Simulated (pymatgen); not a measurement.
# CoO: X-ray and neutron lines compared

CoO, tetragonal, space group I4/mmm (No. 139), a = 3.016 Å and c = 4.215 Å. The two patterns below are simulations from the same structure, for X-rays of 0.8347 Å and neutrons of 1 Å (without magnetic scattering). The axis d doesn’t depend on the wavelength, so lines of the same planes stand at the same place.

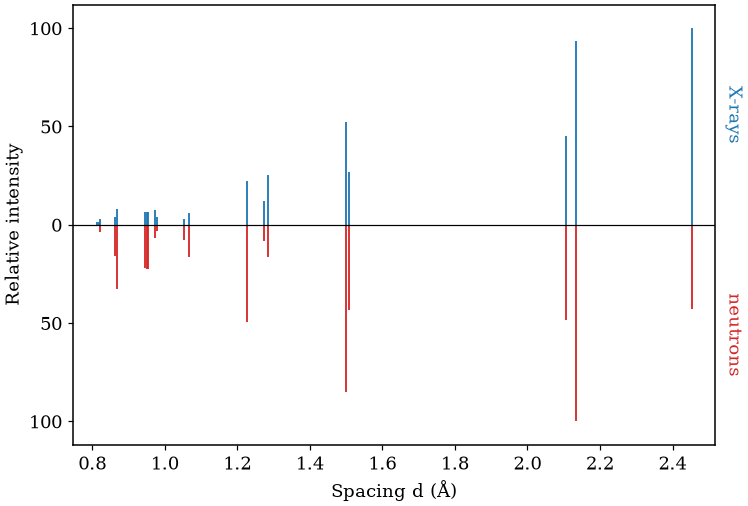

In the range that both cover, (101) (d = 2.453 Å) is the strongest line with X-rays and (110) (d = 2.133 Å) with neutrons. (112) goes from 52 % with X-rays to 85 % with neutrons. (101) goes from 100 % with X-rays to 43 % with neutrons. X-rays scatter from electrons, so Co with 27 of them outweighs O with 8, and the atoms' scattering falls off towards small d. Neutrons scatter from nuclei, without such a fall-off, and with scattering lengths that have nothing to do with the number of electrons: 2.5 fm for Co and 5.8 fm for O. The X-ray pattern was computed with B factors of 0.8 to 1.2 Å², the neutron pattern with B factors of 1.4 to 1.7 Å². Both patterns are scaled to their strongest line in the range shown, and some weak lines are left out.

Wall times of the underlying runs (pymatgen, CoO), all on 1 thread of Arm Neoverse N1, shared host:

| run | wall time |
| --- | --- |
| X-ray powder pattern | 2.9 s |
| neutron powder pattern | 3 s |
